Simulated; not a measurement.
**Charge state +1 of H_i (bond centre, by F) in LiNbF6 (R-3)**

Wanted: the geometry of H_i (bond centre, by F) at charge +1 in LiNbF6 (R-3), and the states that it brings. We take a cell of 64 host atoms with 1 H put in.

Main program and level: unnamed code; plane-wave PAW DFT, PBEsol; relaxation and single points of a defect supercell at fixed charge in a uniform background.

**1. Starting point**

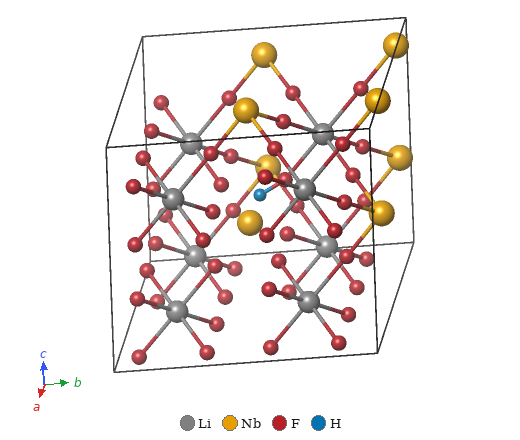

The starting structure, seen slightly off an axis (lithium grey, niobium orange, fluorine red, hydrogen blue).

The cell holds 65 atoms: 8 Li, 8 Nb, 48 F and 1 H. Cell: a = 11.121 Å, b = 11.121 Å, c = 11.121 Å, α = 60.0°, β = 60.0°, γ = 60.0°. It derives from LiNbF6 (space group R-3). Nearest the centre at fractional (0.438, 0.532, 0.591): H65 at 0.00 Å, F30 at 0.99 Å, Nb58 at 1.02 Å, F12 at 1.95 Å, F48 at 1.95 Å, F21 at 2.35 Å, F55 at 2.35 Å, F35 at 2.89 Å. The cell carries charge +1.

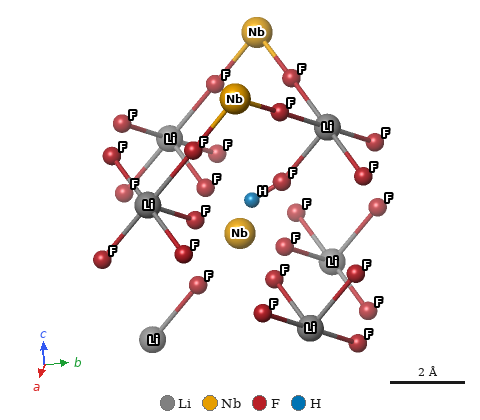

The atoms within 5 Å of the centre.

Known beforehand: the electronic dielectric constant, 2.11, and the static one, 6.37, from a response run on this crystal (DFPT, PBEsol) at that run's own cell.

The cell's shortest repeat is 11.1 Å.

**2. Relaxation, PBEsol**

Each atom starts 0.05 Å or so off its site in a random direction. Forces are taken at the zone centre alone. The cell holds 1 electron fewer than the neutral one, with a uniform background that keeps it neutral on the whole.

The input, qp1.relax_smeared/input.yaml:

```yaml
crystal:
  lattice:
    - [5.55828316, 3.20907631, 9.08242326]
    - [-5.55828316, 3.20907631, 9.08242326]
    - [0.0, -6.41815253, 9.08242329]
  atoms:
    - { symbol: Li, position: [0.25, 0.25, 0.25] }
    - { symbol: Nb, position: [0.0, 0.0, 0.0] }
    - { symbol: F, position: [0.12096965, 0.38015616, 0.3779707] }
    - { symbol: F, position: [0.38015616, 0.3779707, 0.12096965] }
    - { symbol: F, position: [0.3779707, 0.12096965, 0.38015616] }
    - { symbol: F, position: [0.37903035, 0.11984384, 0.1220293] }
    - { symbol: F, position: [0.11984384, 0.1220293, 0.37903035] }
    - { symbol: F, position: [0.1220293, 0.37903035, 0.11984384] }
    - { symbol: Li, position: [0.25, 0.25, 0.75] }
    - { symbol: Nb, position: [0.0, 0.0, 0.5] }
    - { symbol: F, position: [0.12096965, 0.38015616, 0.8779707] }
    - { symbol: F, position: [0.38015616, 0.3779707, 0.62096965] }
    - { symbol: F, position: [0.3779707, 0.12096965, 0.88015616] }
    - { symbol: F, position: [0.37903035, 0.11984384, 0.6220293] }
    - { symbol: F, position: [0.11984384, 0.1220293, 0.87903035] }
    - { symbol: F, position: [0.1220293, 0.37903035, 0.61984384] }
    - { symbol: Li, position: [0.25, 0.75, 0.25] }
    - { symbol: Nb, position: [0.0, 0.5, 0.0] }
    - { symbol: F, position: [0.12096965, 0.88015616, 0.3779707] }
    - { symbol: F, position: [0.38015616, 0.8779707, 0.12096965] }
    - { symbol: F, position: [0.3779707, 0.62096965, 0.38015616] }
    - { symbol: F, position: [0.37903035, 0.61984384, 0.1220293] }
    - { symbol: F, position: [0.11984384, 0.6220293, 0.37903035] }
    - { symbol: F, position: [0.1220293, 0.87903035, 0.11984384] }
    - { symbol: Li, position: [0.25, 0.75, 0.75] }
    - { symbol: Nb, position: [0.0, 0.5, 0.5] }
    - { symbol: F, position: [0.12096965, 0.88015616, 0.8779707] }
    - { symbol: F, position: [0.38015616, 0.8779707, 0.62096965] }
    - { symbol: F, position: [0.3779707, 0.62096965, 0.88015616] }
    - { symbol: F, position: [0.37903035, 0.61984384, 0.6220293] }
    - { symbol: F, position: [0.11984384, 0.6220293, 0.87903035] }
    - { symbol: F, position: [0.1220293, 0.87903035, 0.61984384] }
    - { symbol: Li, position: [0.75, 0.25, 0.25] }
    - { symbol: Nb, position: [0.5, 0.0, 0.0] }
    - { symbol: F, position: [0.62096965, 0.38015616, 0.3779707] }
    - { symbol: F, position: [0.88015616, 0.3779707, 0.12096965] }
    - { symbol: F, position: [0.8779707, 0.12096965, 0.38015616] }
    - { symbol: F, position: [0.87903035, 0.11984384, 0.1220293] }
    - { symbol: F, position: [0.61984384, 0.1220293, 0.37903035] }
    - { symbol: F, position: [0.6220293, 0.37903035, 0.11984384] }
    - { symbol: Li, position: [0.75, 0.25, 0.75] }
    - { symbol: Nb, position: [0.5, 0.0, 0.5] }
    - { symbol: F, position: [0.62096965, 0.38015616, 0.8779707] }
    - { symbol: F, position: [0.88015616, 0.3779707, 0.62096965] }
    - { symbol: F, position: [0.8779707, 0.12096965, 0.88015616] }
    - { symbol: F, position: [0.87903035, 0.11984384, 0.6220293] }
    - { symbol: F, position: [0.61984384, 0.1220293, 0.87903035] }
    - { symbol: F, position: [0.6220293, 0.37903035, 0.61984384] }
    - { symbol: Li, position: [0.75, 0.75, 0.25] }
    - { symbol: Nb, position: [0.5, 0.5, 0.0] }
    - { symbol: F, position: [0.62096965, 0.88015616, 0.3779707] }
    - { symbol: F, position: [0.88015616, 0.8779707, 0.12096965] }
    - { symbol: F, position: [0.8779707, 0.62096965, 0.38015616] }
    - { symbol: F, position: [0.87903035, 0.61984384, 0.1220293] }
    - { symbol: F, position: [0.61984384, 0.6220293, 0.37903035] }
    - { symbol: F, position: [0.6220293, 0.87903035, 0.11984384] }
    - { symbol: Li, position: [0.75, 0.75, 0.75] }
    - { symbol: Nb, position: [0.5, 0.5, 0.5] }
    - { symbol: F, position: [0.62096965, 0.88015616, 0.8779707] }
    - { symbol: F, position: [0.88015616, 0.8779707, 0.62096965] }
    - { symbol: F, position: [0.8779707, 0.62096965, 0.88015616] }
    - { symbol: F, position: [0.87903035, 0.61984384, 0.6220293] }
    - { symbol: F, position: [0.61984384, 0.6220293, 0.87903035] }
    - { symbol: F, position: [0.6220293, 0.87903035, 0.61984384] }
    - { symbol: H, position: [0.438312, 0.532035, 0.590887] }
  host:
    repeats: [2, 2, 2]
    atoms:
      - { symbol: Li, position: [0.5, 0.5, 0.5] }
      - { symbol: Nb, position: [0.0, 0.0, 0.0] }
      # ... 6 more atoms of the perfect host
total_charge: 1
basis:
  ecutwfc: 420
  xc_grid: 2
hamiltonian:
  xc: pbesol
kpoints:
  mp_grid: { grid: [1, 1, 1] }
scf:
  occupations: { method: fermi_dirac, width: 0.01 }
  max_iter: 80
output:
  forces: true
  charged_corrections:
    epsilon: 2.11
    static_epsilon: 6.37
    defect_position: [0.438312, 0.532035, 0.590887]
relax:
  f_tol: 0.01
  max_steps: 80
  random_displacement: { amplitude: 0.05, seed: 8225 }
checkpoint:
  write: "../qp1.relax_smeared.run"
  compress: false
  write_wavefunctions: true
  write_every: 100000
```

Started as:

```
dft run input.yaml --threads 4 --pin off --max-ram 7536MiB --backend cpu --events-out ev --progress --plain --runs-dir out
```

Numbers of over 12 decimals in the logs are rounded to 6 here.

What it wrote:

```text
[... repeated set-up lines and file paths are left out, and long positions are rounded to six places ...]
Engine: dft, aarch64-unknown-linux-gnu
Pseudopotentials: kind: paw
Pseudopotential: Li, paw, valence charge 3, recommended cutoff 420 eV (normal), Li.paw
Pseudopotential: Nb, paw, valence charge 13, recommended cutoff 420 eV (normal), Nb.paw
Pseudopotential: F, paw, valence charge 7, recommended cutoff 420 eV (normal), F.paw
Pseudopotential: H, paw, valence charge 1, recommended cutoff 420 eV (normal), H.paw
Functional definition: PBEsol
  exchange = pbesol_x
  correlation = pbesol_c
Crystal: 65 atoms, lattice volume = 972.017 Å³
Basis set: ecut = 420 eV, 18907 PW (Γ), exchange–correlation on 150×150×150 points (8 copies of the dense FFT grid, shifted against one another)
Bands: 297, of which v1, the nominal top of the filled ones, is band 232 counted from 1 (231 counted from 0)
Symmetry: 1 space group operations
k-points: 1
Non-local potential: Li, projectors of the file, l = 0: 3, l = 1: 2, l = 2: 1
Non-local potential: Nb, projectors of the file, l = 0: 3, l = 1: 2, l = 2: 2, l = 3: 1
Non-local potential: F, projectors of the file, l = 0: 2, l = 1: 2, l = 2: 1
Non-local potential: H, projectors of the file, l = 0: 2, l = 1: 1
PAW form: soft (Blöchl's): semilocal exchange-correlation on the pseudo side does not see the compensation charge
PAW frozen core: Nb, regenerated for the run's functional, and the local potential with it (the file was generated under x = pbe(κ = 0.804, μ = 0.219515), c = pbe(β = 0.066725))
PAW frozen core: F, regenerated for the run's functional, and the local potential with it (the file was generated under x = pbe(κ = 0.804, μ = 0.219515), c = pbe(β = 0.066725))
PAW one-centre angular grid: Li, 110 points (default); XC on 64 Gauss nodes
PAW one-centre angular grid: Nb, 590 points (default); XC on 64 Gauss nodes
PAW one-centre angular grid: F, 110 points (default); XC on 64 Gauss nodes
PAW one-centre angular grid: H, 110 points (default); XC on 64 Gauss nodes
Initial density: superposition of atomic densities (neutral atoms scaled as one to the charged cell's electrons: chi_scale 0, normalization atom), corrected by the library's trained network
Initial wavefunctions: pseudopotential atomic-orbital guess
Functional: x = pbesol(κ = 0.804, μ = 0.123457), c = pbesol(β = 0.046)
SCF iter   1: F=—  HF=-76077.608745 eV  |F-HF|=—  |Δ(HF+E_count)|=         —  Δρ=1.44e-2  dr2=2.73e0  ethr=1.77e-3  ⟨swp⟩=6.0  Hψ=1174  notcnv=0  defer=12
preconditioner: auto → Resta (q_TF=auto, 2.412 Å⁻¹)  ε∞=3.4  [insulator: Δε(μ)=2.683 eV  Ē_g=14.951 eV  σ=0.010 eV  W_gap=1.00  n_scr=258 (ndim 8)  ℏωp=23.3 eV  f_vac=0.287  D(μ)=0.00/eV (n_scr^D=0)  ε∞_Penn≈3.4]
SCF iter   2: F=—  HF=-76076.926834 eV  |F-HF|=—  |Δ(HF+E_count)|=   6.82e-1  Δρ=6.58e-3  dr2=6.31e-1  ethr=5.88e-4  ⟨swp⟩=3.0  Hψ=541  notcnv=0  defer=59
SCF iter   3: F=—  HF=-76076.760428 eV  |F-HF|=—  |Δ(HF+E_count)|=   1.66e-1  Δρ=3.34e-3  dr2=2.55e-1  ethr=1.36e-4  ⟨swp⟩=3.0  Hψ=461  notcnv=0  defer=59
SCF iter   4: F=—  HF=-76076.658846 eV  |F-HF|=—  |Δ(HF+E_count)|=   1.02e-1  Δρ=2.15e-3  dr2=6.88e-2  ethr=5.49e-5  ⟨swp⟩=3.0  Hψ=566  notcnv=0  defer=59
SCF iter   5: F=—  HF=-76076.639937 eV  |F-HF|=—  |Δ(HF+E_count)|=   1.89e-2  Δρ=1.82e-3  dr2=3.16e-2  ethr=1.48e-5  ⟨swp⟩=6.0  Hψ=444  notcnv=0  defer=59
SCF iter   6: F=—  HF=-76076.632336 eV  |F-HF|=—  |Δ(HF+E_count)|=   7.60e-3  Δρ=4.67e-4  dr2=2.25e-3  ethr=6.82e-6  ⟨swp⟩=5.0  Hψ=547  notcnv=0  defer=58
SCF iter   7: F=—  HF=-76076.635021 eV  |F-HF|=—  |Δ(HF+E_count)|=   2.69e-3  Δρ=4.83e-4  dr2=1.78e-3  ethr=4.86e-7  ⟨swp⟩=3.0  Hψ=463  notcnv=0  defer=58
SCF iter   8: F=—  HF=-76076.634775 eV  |F-HF|=—  |Δ(HF+E_count)|=   2.46e-4  Δρ=8.61e-5  dr2=6.29e-5  ethr=3.84e-7  ⟨swp⟩=2.0  Hψ=495  notcnv=0  defer=58
SCF iter   9: F=—  HF=-76076.634851 eV  |F-HF|=—  |Δ(HF+E_count)|=   7.59e-5  Δρ=6.96e-5  dr2=3.73e-5  ethr=1.36e-8  ⟨swp⟩=2.0  Hψ=455  notcnv=0  defer=58
SCF iter  10: F=—  HF=-76076.634849 eV  |F-HF|=—  |Δ(HF+E_count)|=   2.30e-6  Δρ=2.72e-5  dr2=6.08e-6  ethr=8.04e-9  ⟨swp⟩=3.0  Hψ=430  notcnv=0  defer=58
SCF iter  11: F=-76076.634852 eV  HF=-76076.634851 eV  |F-HF|=3.53e-7  |Δ(HF+E_count)|=   2.97e-6  Δρ=8.58e-6  dr2=7.54e-7  ethr=5.39e-10  ⟨swp⟩=4.0  Hψ=846  notcnv=0
SCF 1 converged in 11 iterations: F = -76076.634852 eV  dr2 = 7.54e-7
  greatest PAW one-centre occupation: 1.000 electrons in one spin orbital (limit 2), on the Nb atom at site 57 (counted from 0), in its partial waves of l = 1
relax step   1: F+E_penalty+E_count = -76076.63485185 eV  Δ(F+E_penalty+E_count) = +0.000e0 eV  max|allowed force component| = 3.782e1 eV/Å  Δτ_max = 0.0000 Å  (11 SCF iters, dr2 threshold 2.50e-6 eV, accepted)
[... the SCF cycles and remarks between the steps are left out from here to the last step ...]
relax step   2: F+E_penalty+E_count = -76087.50123733 eV  Δ(F+E_penalty+E_count) = -1.087e1 eV  max|allowed force component| = 1.285e1 eV/Å  Δτ_max = 0.1983 Å  (8 SCF iters, dr2 threshold 1.00e-4 eV, accepted)
relax step   3: F+E_penalty+E_count = -76091.29422699 eV  Δ(F+E_penalty+E_count) = -3.793e0 eV  max|allowed force component| = 6.035e0 eV/Å  Δτ_max = 0.1824 Å  (6 SCF iters, dr2 threshold 1.00e-4 eV, accepted)
relax step   4: F+E_penalty+E_count = -76092.73474466 eV  Δ(F+E_penalty+E_count) = -1.441e0 eV  max|allowed force component| = 2.922e0 eV/Å  Δτ_max = 0.1948 Å  (6 SCF iters, dr2 threshold 1.00e-4 eV, accepted)
relax step   5: F+E_penalty+E_count = -76093.37865674 eV  Δ(F+E_penalty+E_count) = -6.439e-1 eV  max|allowed force component| = 1.644e0 eV/Å  Δτ_max = 0.1950 Å  (6 SCF iters, dr2 threshold 1.00e-4 eV, accepted)
relax step   6: F+E_penalty+E_count = -76093.70045997 eV  Δ(F+E_penalty+E_count) = -3.218e-1 eV  max|allowed force component| = 1.065e0 eV/Å  Δτ_max = 0.1947 Å  (6 SCF iters, dr2 threshold 1.00e-4 eV, accepted)
relax step   7: F+E_penalty+E_count = -76093.87097698 eV  Δ(F+E_penalty+E_count) = -1.705e-1 eV  max|allowed force component| = 7.787e-1 eV/Å  Δτ_max = 0.1949 Å  (6 SCF iters, dr2 threshold 1.00e-4 eV, accepted)
relax step   8: F+E_penalty+E_count = -76093.99006271 eV  Δ(F+E_penalty+E_count) = -1.191e-1 eV  max|allowed force component| = 5.268e-1 eV/Å  Δτ_max = 0.2000 Å  (6 SCF iters, dr2 threshold 1.00e-4 eV, accepted)
relax step   9: F+E_penalty+E_count = -76094.10045548 eV  Δ(F+E_penalty+E_count) = -1.104e-1 eV  max|allowed force component| = 5.319e-1 eV/Å  Δτ_max = 0.2000 Å  (5 SCF iters, dr2 threshold 1.00e-4 eV, accepted)
relax step  10: F+E_penalty+E_count = -76094.23351087 eV  Δ(F+E_penalty+E_count) = -1.331e-1 eV  max|allowed force component| = 4.590e-1 eV/Å  Δτ_max = 0.1947 Å  (6 SCF iters, dr2 threshold 1.00e-4 eV, accepted)
relax step  11: F+E_penalty+E_count = -76094.37604077 eV  Δ(F+E_penalty+E_count) = -1.425e-1 eV  max|allowed force component| = 6.746e-1 eV/Å  Δτ_max = 0.1958 Å  (6 SCF iters, dr2 threshold 1.00e-4 eV, accepted)
relax step  12: F+E_penalty+E_count = -76094.42485235 eV  Δ(F+E_penalty+E_count) = -4.881e-2 eV  max|allowed force component| = 8.053e-1 eV/Å  Δτ_max = 0.1950 Å  (7 SCF iters, dr2 threshold 1.00e-4 eV, accepted)
relax step  13: F+E_penalty+E_count = -76094.46325456 eV  Δ(F+E_penalty+E_count) = -3.840e-2 eV  max|allowed force component| = 6.755e-1 eV/Å  Δτ_max = 0.1142 Å  (6 SCF iters, dr2 threshold 1.00e-4 eV, accepted)
relax step  14: F+E_penalty+E_count = -76094.50133207 eV  Δ(F+E_penalty+E_count) = -3.808e-2 eV  max|allowed force component| = 9.060e-2 eV/Å  Δτ_max = 0.0722 Å  (5 SCF iters, dr2 threshold 1.00e-4 eV, accepted)
relax step  15: F+E_penalty+E_count = -76094.50277350 eV  Δ(F+E_penalty+E_count) = -1.441e-3 eV  max|allowed force component| = 9.801e-2 eV/Å  Δτ_max = 0.0625 Å  (7 SCF iters, dr2 threshold 5.13e-7 eV, accepted)
relax step  16: F+E_penalty+E_count = -76094.50915886 eV  Δ(F+E_penalty+E_count) = -6.385e-3 eV  max|allowed force component| = 5.480e-2 eV/Å  Δτ_max = 0.0314 Å  (7 SCF iters, dr2 threshold 6.00e-7 eV, accepted)
relax step  17: F+E_penalty+E_count = -76094.51132248 eV  Δ(F+E_penalty+E_count) = -2.164e-3 eV  max|allowed force component| = 3.869e-2 eV/Å  Δτ_max = 0.0142 Å  (6 SCF iters, dr2 threshold 9.39e-7 eV, accepted)
relax step  18: F+E_penalty+E_count = -76094.51268935 eV  Δ(F+E_penalty+E_count) = -1.367e-3 eV  max|allowed force component| = 2.858e-2 eV/Å  Δτ_max = 0.0226 Å  (7 SCF iters, dr2 threshold 4.68e-7 eV, accepted)
relax step  19: F+E_penalty+E_count = -76094.51320580 eV  Δ(F+E_penalty+E_count) = -5.165e-4 eV  max|allowed force component| = 1.780e-2 eV/Å  Δτ_max = 0.0143 Å  (7 SCF iters, dr2 threshold 4.07e-7 eV, accepted)
relax step  20: F+E_penalty+E_count = -76094.51360942 eV  Δ(F+E_penalty+E_count) = -4.036e-4 eV  max|allowed force component| = 1.330e-2 eV/Å  Δτ_max = 0.0167 Å  (7 SCF iters, dr2 threshold 1.23e-7 eV, accepted)
relax step  21: F+E_penalty+E_count = -76094.51386018 eV  Δ(F+E_penalty+E_count) = -2.508e-4 eV  max|allowed force component| = 2.949e-2 eV/Å  Δτ_max = 0.0146 Å  (7 SCF iters, accepted)
relax step  22: F+E_penalty+E_count = -76094.51409475 eV  Δ(F+E_penalty+E_count) = -2.346e-4 eV  max|allowed force component| = 2.110e-3 eV/Å  Δτ_max = 0.0106 Å  (5 SCF iters, dr2 threshold 4.85e-7 eV, accepted)
iter 1 solved again at ethr=1.08e-10 eV; its pass at ethr=3.10e-3 eV (dr2=4.99e-7 eV) is discarded
SCF iter   1: F=—  HF=-76094.514256 eV  |F-HF|=—  |Δ(HF+E_count)|=         —  Δρ=7.36e-6  dr2=5.01e-7  ethr=1.08e-10  ⟨swp⟩=2.0  Hψ=830  notcnv=0  defer=59
SCF iter   2: F=—  HF=-76094.514095 eV  |F-HF|=—  |Δ(HF+E_count)|=   1.61e-4  Δρ=3.50e-6  dr2=1.77e-7  ethr=1.08e-10  ⟨swp⟩=2.0  Hψ=468  notcnv=0  defer=59
SCF iter   3: F=-76094.514095 eV  HF=-76094.514095 eV  |F-HF|=1.08e-8  |Δ(HF+E_count)|=   1.12e-8  Δρ=1.90e-6  dr2=8.13e-8  ethr=2.16e-11  ⟨swp⟩=4.0  Hψ=779  notcnv=0
SCF 23 converged in 3 iterations: F = -76094.514095 eV  dr2 = 8.13e-8
relax step  23: F+E_penalty+E_count = -76094.51409493 eV  Δ(F+E_penalty+E_count) = -1.751e-7 eV  max|allowed force component| = 2.118e-3 eV/Å  Δτ_max = 0.0000 Å  (3 SCF iters, accepted)
NSCF: frozen V_eff on 1 k-points
the band table was solved once a step of the walk had ended and its energy, with any forces and stress, was formed, with the checks that follow a solve (1206 applications of the Hamiltonian). They found nothing against the state; [...]
SCF converged after 3 iterations
Free energy (F): -76094.514095 eV
Harris-Foulkes:  -76094.514095 eV  (|F-HF|=1.08e-8)
Internal energy: -76094.514095 eV  (E = F + TS)
E sigma→0 (E₀):  -76094.514095 eV
Fermi energy:    1.577498 eV
--- Per-component energies (eV) ---
  E_band       = -5769.657331
  E_kinetic    = 13185.404418
  E_local      = -48825.729112  (includes V_loc(G=0)·N_el)
  E_nonlocal   = 4188.607758
  E_hartree    = 18213.204200
  E_xc         = -5234.912664
  E_vxc        = -6648.421124  (∫ρ·V_xc dr)
  E_paw        = -33572.412799  (= ΣΔE_a)
  E_vpaw       = -4096.023687  (= ΣTr[D̂ρ^β])
  E_aug_tail   = 0.097398  (compensation charges beyond the density's cutoff)
  E_ewald      = -24052.320211
  E_core_change = 3.546918  (= ΣΔE_core)
  E_smearing   = -0.000000  (= −TS)
  E_closure    = -0.000000  (closes the sum)
  E_deformation_potential = 9.707138  (in the stress; not in F)
  Σ components = -76094.514095   (vs F -76094.514095, Δ=0.00e0)
--- Forces (eV/Å), atoms counted from 1 ---
  atom   1  Li    -0.00013525     0.00004469    -0.00021110
  atom   2  Nb    -0.00036644    -0.00030517     0.00029830
  [... 9 atoms left out ...]
  atom  12  F      0.00105353    -0.00005324    -0.00137494
  [... 8 atoms left out ...]
  atom  21  F     -0.00079161    -0.00018137    -0.00024410
  [... 3 atoms left out ...]
  atom  25  Li    -0.00015689    -0.00033060    -0.00020645
  [... 4 atoms left out ...]
  atom  30  F      0.00049810     0.00013375    -0.00097587
  atom  31  F      0.00104044    -0.00041800    -0.00053379
  [... 3 atoms left out ...]
  atom  35  F      0.00123880    -0.00044024    -0.00116588
  [... 12 atoms left out ...]
  atom  48  F     -0.00026330    -0.00084498     0.00068241
  [... 6 atoms left out ...]
  atom  55  F      0.00012170    -0.00000562    -0.00018666
  [... 2 atoms left out ...]
  atom  58  Nb     0.00002297     0.00169521     0.00144966
  [... 6 atoms left out ...]
  atom  65  H     -0.00168712     0.00076129     0.00211762
  max |Σ_I F_I| component: 4.67e-5 eV/Å
--- Charged-cell corrections in eV (Makov–Payne, q = +1.000 e, ε = 6.370) ---
  F (periodic)     = -76094.514095  (uncorrected; the corrections below are reported, never added to it)
  E_corr1          = +0.329557  (monopole, q²α_M/2εL)
  F Makov-Payne    = -76094.184538  (F + E_corr1; no measured alignment; for a localised charge, not one spread in a band: unchecked)
  no potential alignment in this run, which stands beside a crystal: run the host's input off dft write-host-input, and read the two finished runs by dft place-levels (neither reads a slab, a wire or a sheet, whose cell leaves a vacuum)
--- Band table (eV) ---
  k-point 0: bands = ["-55.0063", "-55.0041", "-54.5259", "-54.5258", [... 289 left out ...] "12.3158", "12.3202", "12.3770", "12.4247"]
--- Relaxed structure (23 steps of the walk, 23 accepted, 0 SCFs on fresh bases) ---
  F+E_penalty+E_count = -76094.51409493 eV   max|allowed force component| = 2.118e-3 eV/Å
  atoms:
    - { symbol: Li, position: [0.258847, 0.246265, 0.247496] }
    - { symbol: Nb, position: [-0.001119, 0.003181, 0.001937] }
    [... 9 atoms left out ...]
    - { symbol: F, position: [0.383694, 0.367307, 0.619694] }
    [... 8 atoms left out ...]
    - { symbol: F, position: [0.375351, 0.612081, 0.386507] }
    [... 3 atoms left out ...]
    - { symbol: Li, position: [0.253373, 0.786126, 0.747243] }
    [... 4 atoms left out ...]
    - { symbol: F, position: [0.354346, 0.600474, 0.645352] }
    - { symbol: F, position: [0.152136, 0.598916, 0.850076] }
    [... 3 atoms left out ...]
    - { symbol: F, position: [0.631417, 0.379012, 0.370425] }
    [... 12 atoms left out ...]
    - { symbol: F, position: [0.615483, 0.376879, 0.624087] }
    [... 6 atoms left out ...]
    - { symbol: F, position: [0.595618, 0.629447, 0.402499] }
    [... 2 atoms left out ...]
    - { symbol: Nb, position: [0.503805, 0.487377, 0.496982] }
    [... 6 atoms left out ...]
    - { symbol: H, position: [0.253360, 0.584469, 0.747617] }
```

It took 2.2 min on 4 threads of Arm Neoverse V2, shared host; peak memory 1.2 GiB; 8.4 min of CPU time.

[end of part 1 of 2]

[Logs are printed without paths, hosts, clocks, repeated set-up lines and the standing remarks that a program may print on its own settings, such as how far it seeks lower states.]

[Hosts, paths, dates, database ids (printed as entryN), source tags and the programs' standing remarks are cut or masked in the printed files.]

[A defect's name tells the site on which it was built; relaxed atoms can leave that site.]

[For some hosts the program warned that the k-mesh of the response run may be too coarse for force constants and the static dielectric constant; such warnings are not shown here.]
